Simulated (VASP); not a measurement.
**NaCl: band edges, masses and strain**

Aim: the gap of NaCl, the masses at its band edges and their response to strain. The start is a computed cell from the Materials Project.

Program: VASP 6.6.1. Level of theory: PBEsol; plane waves and PAW (Na_pv, Cl), in the first sound run; inputs show where later runs differ. Results are calculated unless marked as measured.

## 1. Set-up

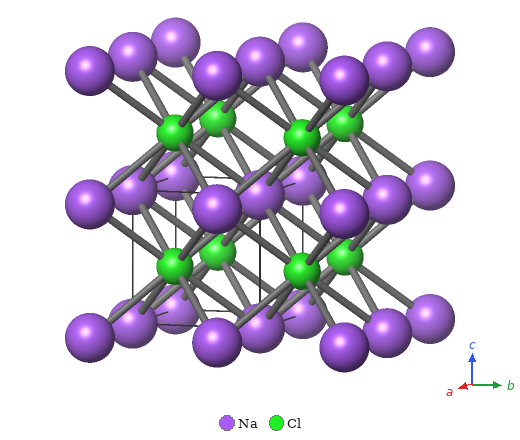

The starting structure, seen slightly off an axis (sodium purple, chlorine green). 2×2×2 cells are drawn. Some periodic images of atoms are drawn too.

## 2. Relaxation of the atoms

The cell is kept as given; the atoms are relaxed first, so that no residual force shifts the band edges.

The input, INCAR:

```
SYSTEM = NaCl
PREC = Accurate
ENCUT = 400
EDIFF = 1E-06
NELM = 100
ISMEAR = 0
SIGMA = 0.02
LREAL = .FALSE.
ALGO = Normal
GGA = PS
NBANDS = 13
LORBIT = 11
LWAVE = .FALSE.
LCHARG = .FALSE.
KPAR = 4
IBRION = 2
NSW = 40
ISIF = 2
EDIFFG = -0.005
```

The input, POSCAR:

```
NaCl
1.0
    3.5021900000      0.0000000000      0.0000000000
    0.0000000000      3.5021900000      0.0000000000
    0.0000000000      0.0000000000      3.5021900000
Na Cl
1 1
Direct
    0.0000000000      0.0000000000      0.0000000000
    0.5000000000      0.5000000000      0.5000000000
```

The input, KPOINTS:

```
Automatic mesh
0
Gamma
8 8 8
0 0 0
```

Potentials, in the order of the species: Na_pv and Cl (PBE family, release 64).

Command:

```console
$ mpirun -np 4 vasp_std
```

Output:

```text
[banner, memory and clock lines left out]
running    4 mpi-ranks, on    1 nodes
 distrk:  each k-point on    1 cores,    4 groups
 distr:  one band on    1 cores,    1 groups

 POSCAR found type information on POSCAR NaCl
 POSCAR found :  2 types and       2 ions
|                                                                             |
|               ----> ADVICE to this user running VASP <----                  |
|                                                                             |
|     You enforced a specific xc type in the INCAR file but a different       |
|     [... a line on the potential file left out ...]
|     I HOPE YOU KNOW WHAT YOU ARE DOING!                                     |
|                                                                             |

 LDA part: xc-table for (Slater+PW92), standard interpolation
 POSCAR, INCAR and KPOINTS ok, starting setup
 FFT: planning ... GRIDC
 FFT: planning ... GRID_SOFT
 FFT: planning ... GRID
 WAVECAR not read
 entering main loop
       N       E                     dE             d eps       ncg     rms          rms(c)
DAV:   1     0.849892987224E+02    0.84989E+02   -0.62759E+03   931   0.915E+02
DAV:   2    -0.684413203844E+00   -0.85674E+02   -0.78650E+02  1024   0.236E+02
DAV:   3    -0.683900285551E+01   -0.61546E+01   -0.61188E+01  1155   0.644E+01
DAV:   4    -0.693562467707E+01   -0.96622E-01   -0.96578E-01  1005   0.893E+00
DAV:   5    -0.693780274740E+01   -0.21781E-02   -0.21780E-02  1151   0.130E+00    0.212E+00
DAV:   6    -0.674989123242E+01    0.18791E+00   -0.26777E-01  1146   0.386E+00    0.143E+00
DAV:   7    -0.672409816898E+01    0.25793E-01   -0.75217E-02  1235   0.193E+00    0.950E-01
DAV:   8    -0.672307560394E+01    0.10226E-02   -0.87467E-03   955   0.934E-01    0.348E-01
DAV:   9    -0.672289823942E+01    0.17736E-03   -0.37437E-04  1085   0.150E-01    0.187E-01
DAV:  10    -0.672292155666E+01   -0.23317E-04   -0.21659E-04  1005   0.906E-02    0.226E-02
DAV:  11    -0.672291857267E+01    0.29840E-05   -0.11951E-05  1065   0.268E-02    0.594E-03
DAV:  12    -0.672291864332E+01   -0.70652E-07   -0.90919E-07  1020   0.678E-03
   1 F= -.67229186E+01 E0= -.67229186E+01  d E =-.672292E+01
 curvature:   0.00 expect dE= 0.000E+00 dE for cont linesearch  0.000E+00
 trial: gam= 0.00000 g(F)=  0.000E+00 g(S)=  0.000E+00 ort = 0.000E+00 (trialstep = 0.100E+01)
 search vector abs. value=  0.100E-09
 reached required accuracy - stopping structural energy minimisation
```

It took 3 s on 4 MPI ranks of AMD EPYC 9R14 (Zen 4), shared host; peak memory 0.43 GiB.

Lines that name or quote the potential files are left out of all logs, and their timing lines are given in words.

OUTCAR, selected parts (step 2):

```text
ion  position               nearest neighbor table
   1  0.000  0.000  0.000-
   2  0.500  0.500  0.500-

  LATTYP: Found a simple cubic cell.
 ALAT       =     3.5021900000

 Subroutine GETGRP returns: Found 48 space group operations
 (whereof 48 operations were pure point group operations)

The static configuration has the point symmetry O_h .

 Found     35 irreducible k-points:

   k-points           NKPTS =     35   k-points in BZ     NKDIM =     35   number of bands    NBANDS=     13

   dimension x,y,z NGX =    24 NGY =   24 NGZ =   24
   dimension x,y,z NGXF=    48 NGYF=   48 NGZF=   48

   ENCUT  =  400.0 eV  29.40 Ry    5.42 a.u.   5.71  5.71  5.71*2*pi/ulx,y,z

   NELECT =      14.0000    total number of electrons

 k-points in reciprocal lattice and weights: Automatic mesh
   0.00000000  0.00000000  0.00000000       0.002
   0.12500000  0.00000000  0.00000000       0.012
   0.25000000  0.00000000  0.00000000       0.012
   0.37500000  0.00000000  0.00000000       0.012
   0.50000000  0.00000000  0.00000000       0.006
   0.12500000  0.12500000  0.00000000       0.023
   0.25000000  0.12500000  0.00000000       0.047
   0.37500000  0.12500000  0.00000000       0.047
   0.50000000  0.12500000  0.00000000       0.023
[...]
0.50000000  0.50000000  0.37500000       0.012
   0.50000000  0.50000000  0.50000000       0.002

 average (electrostatic) potential at core
       1 -47.2065       2 -93.1126

 E-fermi :   0.4802

 k-point     1 :       0.0000    0.0000    0.0000
  band No.  band energies     occupation
    ...
      3     -21.5099      2.00000
      4     -13.0002      2.00000
      5      -0.1287      2.00000
      6      -0.1287      2.00000
      7      -0.1287      2.00000
      8       4.2061      0.00000
      9       8.7804      0.00000
     10       8.7804      0.00000
     11      15.9541      0.00000
     12      15.9541      0.00000
    ...

 k-point     2 :       0.1250    0.0000    0.0000
  band No.  band energies     occupation
    ...
      3     -21.5095      2.00000
      4     -12.9501      2.00000
      5      -0.6344      2.00000
      6      -0.0953      2.00000
      7      -0.0953      2.00000
      8       4.6607      0.00000
      9       8.9527      0.00000
     10       9.1168      0.00000
     11      14.6474      0.00000
     12      14.6474      0.00000
    ...

 k-point     3 :       0.2500    0.0000    0.0000
  band No.  band energies     occupation
    ...
      3     -21.5084      2.00000
      4     -12.8248      2.00000
      5      -1.5857      2.00000
      6      -0.0125      2.00000
      7      -0.0125      2.00000
      8       5.5676      0.00000
      9       9.4563      0.00000
     10       9.6102      0.00000
     11      13.3353      0.00000
     12      13.3353      0.00000
    ...

  Total       -0.3731623     -0.3731623     -0.3731623      0.0000000      0.0000000     -0.0000000
  in kB      -13.9183991    -13.9183991    -13.9183991      0.0000000      0.0000000     -0.0000000
  external PRESSURE =     -13.9183991 kB  Pullay stress =       0.0000000 kB

  energy-cutoff  :      400.00
  volume of cell :       42.96
      direct lattice vectors                 reciprocal lattice vectors
     3.502190000  0.000000000  0.000000000     0.285535622  0.000000000  0.000000000
     0.000000000  3.502190000  0.000000000     0.000000000  0.285535622  0.000000000
     0.000000000  0.000000000  3.502190000     0.000000000  0.000000000  0.285535622

 POSITION                                       TOTAL-FORCE (eV/Angst)
 -----------------------------------------------------------------------------------
      0.00000      0.00000      0.00000         0.000000      0.000000      0.000000
      1.75110      1.75110      1.75110         0.000000      0.000000      0.000000
 -----------------------------------------------------------------------------------
    total drift:                                0.000000     -0.000000     -0.000000

  FREE ENERGIE OF THE ION-ELECTRON SYSTEM (eV)
  ---------------------------------------------------
  free  energy   TOTEN  =        -6.7229186433 eV

  energy  without entropy=       -6.7229186433  energy(sigma->0) =       -6.72291864

 reached required accuracy - stopping structural energy minimisation

 total charge
# of ion       s       p       d       tot
------------------------------------------
    1        0.034   5.972   0.000   6.006
    2        1.582   3.529   0.000   5.111
--------------------------------------------------
tot          1.617   9.500   0.000  11.117

[... 3 further parts left out ...]
```

CONTCAR:

```
NaCl
   1.00000000000000
     3.5021900000000001    0.0000000000000000    0.0000000000000000
     0.0000000000000000    3.5021900000000001    0.0000000000000000
     0.0000000000000000    0.0000000000000000    3.5021900000000001
  Na              Cl
     1     1
Direct
     0.0000000000000000    0.0000000000000000    0.0000000000000000
     0.5000000000000000    0.5000000000000000    0.5000000000000000
```

The gap is read on the k-mesh alone, so it is an upper bound where the band edges lie off the mesh. The PAW data sets were made with PBE, which is usual practice but a small mismatch for other functionals. The run keeps the 48 symmetry operations of its start, so it cannot find a distortion of lower symmetry.

The forces vanish from the start, and no atom moves.

Numbers from this step:

| Item | Value |
| --- | --- |
| electronic steps | 12 |
| electrons | 14 |
| bands | 13 |
| irreducible k points | 35 |
| symmetry operations | 48 |
| free energy (TOTEN) | -6.723 eV |
| Fermi energy | 0.4802 eV |
| pressure | -1.392 GPa |
| metallic | no |
| valence top at k | 0.5, 0.5, 0 |
| conduction bottom at k | 0, 0, 0 |
| least direct gap at k | 0, 0, 0 |
| gap on the k-mesh | 3.835 eV |
| least direct gap on the k-mesh | 4.335 eV |

## 3. Bands on a dense mesh

A dense even mesh and a path are solved together, since either alone can miss a band edge.

INCAR, as its differences from that of step 2:

```diff
@@ -10,3 +10,3 @@
 GGA = PS
-NBANDS = 13
+NBANDS = 19
 LORBIT = 11
@@ -15,5 +15,2 @@
 KPAR = 4
-IBRION = 2
-NSW = 40
 ISIF = 2
-EDIFFG = -0.005
```

POSCAR is that of step 2.

The input, KPOINTS:

```
Automatic mesh
0
Gamma
12 12 12
0 0 0
```

The input, KPOINTS_OPT:

```
Line mode
24
Line-mode
Reciprocal
  0.00000000   0.00000000   0.00000000 GAMMA
  0.00000000   0.50000000   0.00000000 X

  0.00000000   0.50000000   0.00000000 X
  0.50000000   0.50000000   0.00000000 M

  0.50000000   0.50000000   0.00000000 M
  0.00000000   0.00000000   0.00000000 GAMMA

  0.00000000   0.00000000   0.00000000 GAMMA
  0.50000000   0.50000000   0.50000000 R

  0.50000000   0.50000000   0.50000000 R
  0.00000000   0.50000000   0.00000000 X

  0.50000000   0.50000000   0.00000000 M
  0.50000000   0.50000000   0.50000000 R
```

Command:

```console
$ mpirun -np 4 vasp_std
```

Output:

```text
[banner, memory and clock lines left out]
running    4 mpi-ranks, on    1 nodes
 distrk:  each k-point on    1 cores,    4 groups
 distr:  one band on    1 cores,    1 groups

 POSCAR found type information on POSCAR NaCl
 POSCAR found :  2 types and       2 ions
 [... a notice as in an earlier step ...]

 LDA part: xc-table for (Slater+PW92), standard interpolation
 POSCAR, INCAR and KPOINTS ok, starting setup
 FFT: planning ... GRIDC
 FFT: planning ... GRID_SOFT
 FFT: planning ... GRID
 WAVECAR not read
 entering main loop
       N       E                     dE             d eps       ncg     rms          rms(c)
DAV:   1     0.968614846830E+02    0.96861E+02   -0.56633E+03  3228   0.638E+02
DAV:   2     0.168783160126E+00   -0.96693E+02   -0.88031E+02  3669   0.208E+02
DAV:   3    -0.684766061293E+01   -0.70164E+01   -0.69576E+01  4052   0.544E+01
DAV:   4    -0.693662891231E+01   -0.88968E-01   -0.88914E-01  3883   0.621E+00
DAV:   5    -0.693788254522E+01   -0.12536E-02   -0.12535E-02  3900   0.771E-01    0.212E+00
DAV:   6    -0.674977459872E+01    0.18811E+00   -0.18999E-01  3996   0.265E+00    0.141E+00
DAV:   7    -0.672421948736E+01    0.25555E-01   -0.59805E-02  4420   0.135E+00    0.976E-01
DAV:   8    -0.672323973596E+01    0.97975E-03   -0.95214E-03  3384   0.672E-01    0.426E-01
DAV:   9    -0.672294931922E+01    0.29042E-03   -0.45061E-04  3893   0.112E-01    0.206E-01
DAV:  10    -0.672296407635E+01   -0.14757E-04   -0.14530E-04  3928   0.540E-02    0.171E-02
DAV:  11    -0.672296355152E+01    0.52482E-06   -0.43018E-06  3707   0.123E-02
   1 F= -.67229636E+01 E0= -.67229636E+01  d E =-.231358E-30
 Start KPOINTS_OPT (optional k-point list driver)
k-point batch [1-84\144]
       N       E                     dE             ncg
DAV:   1    -0.467141133735E+04   -0.26670E+05     3280
DAV:   2    -0.127310230807E+05   -0.80596E+04     3503
DAV:   3    -0.133338742170E+05   -0.60285E+03     3860
DAV:   4    -0.133415535898E+05   -0.76794E+01     3855
DAV:   5    -0.133416561169E+05   -0.10253E+00     3743
DAV:   6    -0.133416584967E+05   -0.23798E-02     3943
DAV:   7    -0.133416585647E+05   -0.68006E-04     3927
DAV:   8    -0.133416585665E+05   -0.17988E-05     3070
DAV:   9    -0.133416585668E+05   -0.28884E-06     2264
k-point batch [85-144\144]
       N       E                     dE             ncg
DAV:   1    -0.721666548428E+03   -0.31910E+05     2370
DAV:   2    -0.655521242450E+04   -0.58335E+04     2785
DAV:   3    -0.695417741417E+04   -0.39896E+03     2950
DAV:   4    -0.695902485445E+04   -0.48474E+01     2878
DAV:   5    -0.695908736985E+04   -0.62515E-01     2905
DAV:   6    -0.695908874257E+04   -0.13727E-02     2801
DAV:   7    -0.695908877968E+04   -0.37111E-04     2897
DAV:   8    -0.695908878064E+04   -0.96035E-06     2367
```

Run time: 12 s. Hardware: 4 MPI ranks; peak memory 0.61 GiB.

Parts of OUTCAR (step 3):

```text
The static configuration has the point symmetry O_h .

 Found     84 irreducible k-points:

   k-points           NKPTS =     84   k-points in BZ     NKDIM =     84   number of bands    NBANDS=     19

   NELECT =      14.0000    total number of electrons

 E-fermi :   0.5262

 k-point     1 :       0.0000    0.0000    0.0000
  band No.  band energies     occupation
    ...
      3     -21.5093      2.00000
      4     -13.0001      2.00000
      5      -0.1286      2.00000
      6      -0.1286      2.00000
      7      -0.1286      2.00000
      8       4.2059      0.00000
      9       8.7802      0.00000
     10       8.7802      0.00000
     11      15.9541      0.00000
     12      15.9541      0.00000
    ...

 k-point     2 :       0.0833    0.0000    0.0000
  band No.  band energies     occupation
    ...
      3     -21.5091      2.00000
      4     -12.9774      2.00000
      5      -0.3726      2.00000
      6      -0.1134      2.00000
      7      -0.1134      2.00000
      8       4.4249      0.00000
      9       8.8571      0.00000
     10       8.9399      0.00000
     11      15.1332      0.00000
     12      15.1332      0.00000
    ...

  Total       -0.3777927     -0.3777927     -0.3777927      0.0000000     -0.0000000      0.0000000
  in kB      -14.0911042    -14.0911042    -14.0911042      0.0000000     -0.0000000      0.0000000
  external PRESSURE =     -14.0911042 kB  Pullay stress =       0.0000000 kB

 POSITION                                       TOTAL-FORCE (eV/Angst)
 -----------------------------------------------------------------------------------
      0.00000      0.00000      0.00000         0.000000      0.000000      0.000000
      1.75110      1.75110      1.75110         0.000000      0.000000      0.000000
 -----------------------------------------------------------------------------------
    total drift:                                0.000000      0.000000     -0.000000

  FREE ENERGIE OF THE ION-ELECTRON SYSTEM (eV)
  ---------------------------------------------------
  free  energy   TOTEN  =        -6.7229635515 eV

  energy  without entropy=       -6.7229635515  energy(sigma->0) =       -6.72296355

[... 7 parts as in an earlier step ...]

[... 6 further parts left out ...]
```

Numbers from this step:

* electronic steps: 11
* bands: 19
* irreducible k points: 84
* Fermi energy: 0.5262 eV
* pressure: -1.409 GPa
* least gap on mesh and path: 3.834 eV
* least direct gap on mesh and path: 4.334 eV

The electronic bands at the labelled points (eV, zero at the valence-band top; v1 is the highest filled band, c1 the lowest empty one):

```tsv
point	v3	v2	v1	c1	c2	c3	c4
Γ	-0.50	-0.50	-0.50	3.83	8.41	8.41	15.58
X	-3.00	-0.26	-0.26	6.74	8.49	10.38	11.77
M	-2.31	-2.31	0.00	5.42	9.73	10.87	10.87
Γ	-0.50	-0.50	-0.50	3.83	8.41	8.41	15.58
R	-1.88	-1.88	-1.88	6.96	6.96	6.96	11.66
X	-3.00	-0.26	-0.26	6.74	8.49	10.38	11.77
jump to M	-2.31	-2.31	0.00	5.42	9.73	10.87	10.87
R	-1.88	-1.88	-1.88	6.96	6.96	6.96	11.66
```

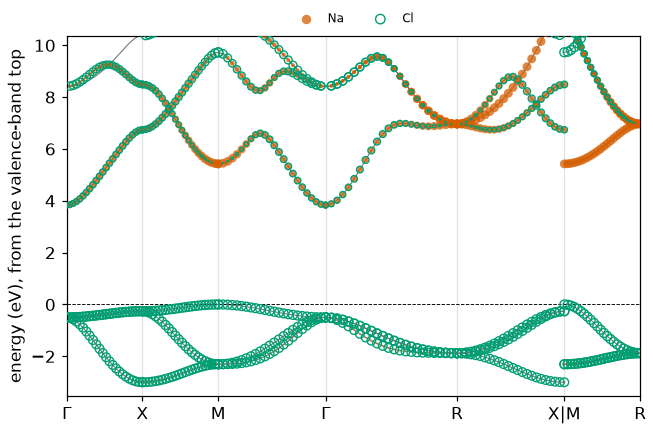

Electronic bands along the path; dots are coloured as in the legend, and their area grows with the weight.

The path shows an indirect gap of 3.83 eV (valence top at M, conduction bottom at Γ). The least direct gap is 4.33 eV.

(Part 1 of 6 ends here.)

[Lines on the potential files, build, host, timing and source positions are cut from VASP's logs without a mark.]

[Logs are printed without paths, hosts, clocks, repeated set-up lines and the standing remarks that a program may print on its own settings, such as how far it seeks lower states.]

[Hosts, paths, dates, database ids (printed as entryN), source tags and the programs' standing remarks are cut or masked in the printed files.]

[In band tables of VASP the shares of atoms and orbitals are scaled to a sum of 1 inside the atoms' spheres.]
